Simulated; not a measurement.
# B2PH (quintet): correlated methods under varied settings

Aim: run B2PH (quintet) at one geometry under a spread of methods and options, and see what each costs and gives.

The runs use an electronic-structure code, Gaussian basis; the settings change from run to run.

19 further runs of the same task are left out: 1 for a known fault of the program, 6 that didn't finish, 12 set aside as unsound or not needed. Runs told in other sessions of the task aren't counted.

### Step 1. The system

The geometry is a PBE0/def2-TZVP stationary point (not a proven minimum) of the parent state, kept for this charge and spin.

4 atoms, charge 0, spin multiplicity 5.

Atoms are counted from 1 here; the program's logs count them from 0.

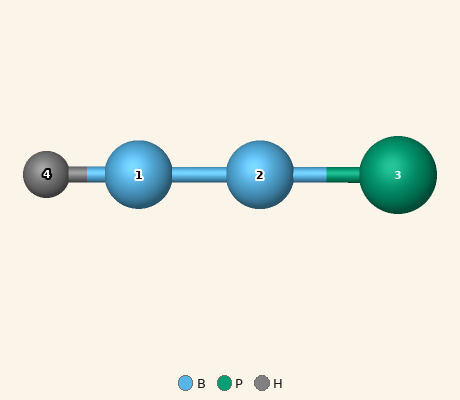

The structure; boron blue, phosphorus teal, hydrogen grey; atoms are numbered from 1 in the order of the file.

Geometry (Å):

```tsv
atom	x (Å)	y (Å)	z (Å)
B1	0.00000	0.00000	0.92222
B2	0.00000	0.00000	-0.62918
P3	0.00000	0.00000	-2.39208
H4	0.00000	0.00000	2.09903
```

### Step 2. CCSD on ROHF/6-31G*

File in.yaml:

```yaml
crystal:
  periodic: [false, false, false]
  atoms:
    - {symbol: B, position_ang: [0.000000, 0.000000, 0.922225]}
    - {symbol: B, position_ang: [0.000000, 0.000000, -0.629175]}
    - {symbol: P, position_ang: [0.000000, 0.000000, -2.392075]}
    - {symbol: H, position_ang: [0.000000, 0.000000, 2.099025]}
basis:
  gaussian: {orbitals: "6-31G*"}
magnetization: {spin_polarized: false, initial_magnetization: 4}
correlation: {method: ccsd, electrons: outside_noble_gas}
accuracy: high
```

The run is started by

```console
dft run in.yaml --threads 1 --pin off --events-out ev --progress --plain --max-ram 2393MiB
```

Log:

```text
Functional definition: HF
  name "HF"
  cite "Fock, Z. Phys. 61, 126 (1930) doi:10.1007/BF01340294"
  parent pbe
  exchange = exact_x
  correlation = 0
937 factors; integrals over basis functions are off by at most 4.1e-9 eV
mean field evaluation 1: about -10625.1966 eV, gradient 1.4e1 eV
mean field evaluation 2: about -10625.2434 eV, gradient 1.4e1 eV
mean field evaluation 4: about -10626.3840 eV, gradient 2.0e0 eV
mean field evaluation 8: about -10626.4061 eV, gradient 3.2e-4 eV
mean field evaluation 16: about -10626.3272 eV, gradient 2.0e0 eV
mean field evaluation 32: about -10624.0499 eV, gradient 3.5e-2 eV
mean field evaluation 64: about -10624.0017 eV, gradient 1.1e0 eV
mean field -10626.40610467 eV, -390.5132215098 hartree, gradient 6.4e-8 eV, S^2 6.000000; 1 other end points of the search recorded, 0 dependent functions left out
determinant -10626.40610467 eV, -390.5132215098 hartree, with singles and doubles -10632.59832019 eV, -390.7407812331 hartree
determinant -10624.05002032 eV, -390.4266370072 hartree, with singles and doubles -10630.54674960 eV, -390.6653874046 hartree
7 core orbitals not correlated: weight in the atoms' cores, before any rotation towards them, 1.000 or more for the frozen orbitals, at most 0.000 for the correlated occupied ones
reference -10626.40610467 eV, -390.5132215098 hartree; 8, 4 occupied and 36, 40 virtual orbitals, 937 factors
second order -5.05127203 eV of doubles, -0.13096315 eV of singles
cycle   1  -6.19225639 eV  change   -4.1e-5 eV  update   2.4e-4
cycle   2  -6.19227952 eV  change   -2.3e-5 eV  update   1.4e-4
cycle   3  -6.19227432 eV  change    5.2e-6 eV  update   5.6e-5
cycle   4  -6.19226903 eV  change    5.3e-6 eV  update   1.4e-5
cycle   5  -6.19228130 eV  change   -1.2e-5 eV  update   3.8e-6
cycle   6  -6.19228747 eV  change   -6.2e-6 eV  update   1.3e-6
cycle   7  -6.19228761 eV  change   -1.4e-7 eV  update   4.6e-7
cycle   8  -6.19228696 eV  change    6.4e-7 eV  update   2.1e-7
cycle   9  -6.19228692 eV  change    4.8e-8 eV  update   6.1e-8
cycle  10  -6.19228695 eV  change   -3.9e-8 eV  update   3.0e-8
cycle  11  -6.19228694 eV  change    1.1e-8 eV  update   1.9e-8
cycle  12  -6.19228686 eV  change    8.6e-8 eV  update   7.6e-8
cycle  13  -6.19228685 eV  change    8.8e-9 eV  update   2.4e-8
cycle  14  -6.19228685 eV  change   -3.7e-9 eV  update   6.7e-9
cycle  15  -6.19228685 eV  change  -4.5e-10 eV  update   2.2e-9
cycle  16  -6.19228685 eV  change   2.1e-10 eV  update  7.8e-10
Total energy: -10632.59839152 eV, -390.7407838543 hartree
```

Run time: 2.7 s. Hardware: 1 thread of INTEL XEON PLATINUM 8581C at 2.30GHz, shared host.

From the report: correlation -6.1923 eV; T1 0.020; largest double amplitude 0.08.

### Step 3. CCSD/cc-pVDZ

Edit in.yaml of step 2 so:

```diff
@@ -8,5 +8,7 @@
 basis:
-  gaussian: {orbitals: "6-31G*"}
+  gaussian: {orbitals: cc-pVDZ}
 magnetization: {spin_polarized: false, initial_magnetization: 4}
+hamiltonian: {xc: {name: B3LYP}}
 correlation: {method: ccsd, electrons: outside_noble_gas}
-accuracy: high
+scf: {lower_state_search: off}
+output: {forces: true}
```

Launched as before.

Log:

```text
Functional definition: B3LYP
  name "B3LYP"
  cite "Stephens, Devlin, Chabalowski & Frisch, J. Phys. Chem. 98, 11623 (1994) doi:10.1021/j100096a001"
  cite "Becke, Phys. Rev. A 38, 3098 (1988) doi:10.1103/PhysRevA.38.3098"
  cite "Lee, Yang & Parr, Phys. Rev. B 37, 785 (1988) doi:10.1103/PhysRevB.37.785"
  cite "Vosko, Wilk & Nusair, Can. J. Phys. 58, 1200 (1980) doi:10.1139/p80-159"
  parameter a0 = 0.2
  parameter ax = 0.72
  parameter ac = 0.81
  exchange = (1 - a0 - ax)*slater_x + ax*b88_x + a0*exact_x
  correlation = (1 - ac)*vwn_rpa_c + ac*lyp_c
these checks for a lower state are left out or cut short: starts, cluster_reference, orbital_swaps, neighbouring_geometries, increment
500 factors; integrals over basis functions are off by at most 1.3e-3 eV
mean field evaluation 1: about -10650.2869 eV, gradient 1.8e1 eV
mean field evaluation 2: about -10650.4105 eV, gradient 1.8e1 eV
mean field evaluation 4: about -10652.1986 eV, gradient 3.4e0 eV
mean field evaluation 8: about -10652.2634 eV, gradient 2.6e-1 eV
mean field evaluation 16: about -10652.2637 eV, gradient 1.5e-5 eV
mean field -10652.26366782 eV, -391.4634694288 hartree, gradient 3.2e-6 eV, S^2 6.000000; 0 other end points of the search recorded, 0 dependent functions left out
7 core orbitals not correlated: weight in the atoms' cores, before any rotation towards them, 1.000 or more for the frozen orbitals, at most 0.000 for the correlated occupied ones
reference -10626.76435223 eV, -390.5263868649 hartree; 8, 4 occupied and 36, 40 virtual orbitals, 500 factors
second order -5.48712676 eV of doubles, -0.28329789 eV of singles
cycle   1  -6.48798748 eV  change   -7.2e-1 eV  update   6.1e-2
cycle   2  -6.70373598 eV  change   -2.2e-1 eV  update   2.0e-2
cycle   3  -6.72224068 eV  change   -1.9e-2 eV  update   5.6e-3
cycle   4  -6.72329600 eV  change   -1.1e-3 eV  update   2.0e-3
cycle   5  -6.72313696 eV  change    1.6e-4 eV  update   6.6e-4
cycle   6  -6.72311535 eV  change    2.2e-5 eV  update   2.3e-4
cycle   7  -6.72316755 eV  change   -5.2e-5 eV  update   8.4e-5
cycle   8  -6.72318346 eV  change   -1.6e-5 eV  update   2.4e-5
cycle   9  -6.72318003 eV  change    3.4e-6 eV  update   7.7e-6
cycle  10  -6.72317980 eV  change    2.3e-7 eV  update   2.5e-6
cycle  11  -6.72317977 eV  change    2.7e-8 eV  update   9.6e-7
cycle  12  -6.72317965 eV  change    1.2e-7 eV  update   3.7e-7
the calculation of the forces begins
Total energy: -10633.48753188 eV, -390.7734591599 hartree
Atom 0 at     0.000000     0.000000     0.922225 Å, force    -0.000000    -0.000000    -0.690234 eV/Å
Atom 1 at     0.000000     0.000000    -0.629175 Å, force    -0.000000     0.000000     5.401195 eV/Å
Atom 2 at     0.000000     0.000000    -2.392075 Å, force    -0.000000    -0.000000    -5.090518 eV/Å
Atom 3 at     0.000000     0.000000     2.099025 Å, force     0.000000    -0.000000     0.379558 eV/Å
Dipole moment:    -0.000000     0.000000    -0.101641 e Å
Checks for a lower state left out: starts, cluster_reference, orbital_swaps, neighbouring_geometries, increment
```

Run time: 3.6 s. Hardware: 1 thread of INTEL XEON PLATINUM 8581C at 2.30GHz, shared host.

From the report: correlation -6.7232 eV; T1 0.020; largest double amplitude 0.08. The orbitals are Kohn-Sham ones, so correlation energy and T1 don't compare with those on Hartree-Fock orbitals.

### Step 4. CCSD on ROHF/6-31G

Edit in.yaml of step 3 so:

```diff
@@ -8,7 +8,6 @@
 basis:
-  gaussian: {orbitals: cc-pVDZ}
+  gaussian: {orbitals: 6-31G}
 magnetization: {spin_polarized: false, initial_magnetization: 4}
-hamiltonian: {xc: {name: B3LYP}}
-correlation: {method: ccsd, electrons: outside_noble_gas}
-scf: {lower_state_search: off}
-output: {forces: true}
+correlation: {method: ccsd, electrons: valence}
+accuracy: high
+scf: {lower_state_search: light}
```

Launched as before.

Log:

```text
Functional definition: HF
  name "HF"
  cite "Fock, Z. Phys. 61, 126 (1930) doi:10.1007/BF01340294"
  parent pbe
  exchange = exact_x
  correlation = 0
712 factors; integrals over basis functions are off by at most 3.5e-9 eV
mean field evaluation 1: about -10624.3169 eV, gradient 1.3e1 eV
mean field evaluation 2: about -10624.3245 eV, gradient 1.3e1 eV
mean field evaluation 4: about -10625.4163 eV, gradient 1.7e0 eV
mean field evaluation 8: about -10625.4352 eV, gradient 2.1e-4 eV
mean field evaluation 16: about -10625.4058 eV, gradient 1.7e0 eV
mean field evaluation 32: about -10623.2540 eV, gradient 2.7e-4 eV
mean field -10625.43516645 eV, -390.4775401885 hartree, gradient 2.0e-8 eV, S^2 6.000000; 1 other end points of the search recorded, 0 dependent functions left out
mean field evaluation 64: about -10624.4664 eV, gradient 9.8e0 eV
determinant -10625.43516645 eV, -390.4775401885 hartree, with singles and doubles -10628.94212958 eV, -390.6064187062 hartree
determinant -10623.25400974 eV, -390.3973841576 hartree, with singles and doubles -10627.13015496 eV, -390.5398298671 hartree
7 core orbitals not correlated: weight in the atoms' cores, before any rotation towards them, 1.000 or more for the frozen orbitals, at most 0.000 for the correlated occupied ones
reference -10625.43516645 eV, -390.4775401885 hartree; 8, 4 occupied and 18, 22 virtual orbitals, 712 factors
second order -2.65900281 eV of doubles, -0.08500429 eV of singles
cycle   1  -3.50692227 eV  change    4.1e-5 eV  update   2.6e-4
cycle   2  -3.50691517 eV  change    7.1e-6 eV  update   1.6e-4
cycle   3  -3.50691940 eV  change   -4.2e-6 eV  update   5.5e-5
cycle   4  -3.50692992 eV  change   -1.1e-5 eV  update   1.8e-5
cycle   5  -3.50694182 eV  change   -1.2e-5 eV  update   4.8e-6
cycle   6  -3.50694768 eV  change   -5.9e-6 eV  update   1.7e-6
cycle   7  -3.50694827 eV  change   -5.9e-7 eV  update   6.0e-7
cycle   8  -3.50694770 eV  change    5.7e-7 eV  update   2.4e-7
cycle   9  -3.50694748 eV  change    2.2e-7 eV  update   6.7e-8
cycle  10  -3.50694747 eV  change    5.5e-9 eV  update   2.7e-8
cycle  11  -3.50694747 eV  change    1.2e-9 eV  update   1.7e-8
cycle  12  -3.50694744 eV  change    3.1e-8 eV  update   6.8e-8
cycle  13  -3.50694744 eV  change    3.0e-9 eV  update   2.4e-8
cycle  14  -3.50694744 eV  change    1.1e-9 eV  update   7.0e-9
cycle  15  -3.50694744 eV  change   3.3e-10 eV  update   2.5e-9
cycle  16  -3.50694744 eV  change   2.7e-10 eV  update   1.0e-9
Total energy: -10628.94211389 eV, -390.6064181297 hartree
```

Wall time 0.96 s (1 thread of INTEL XEON PLATINUM 8581C at 2.30GHz, shared host).

From the report: correlation -3.5069 eV; T1 0.020; largest double amplitude 0.09.

[end of part 1 of 2]

Hardware used for the timed runs behind this: one thread of Intel Xeon Platinum 8581C. The machines were shared, and the program was a development build.
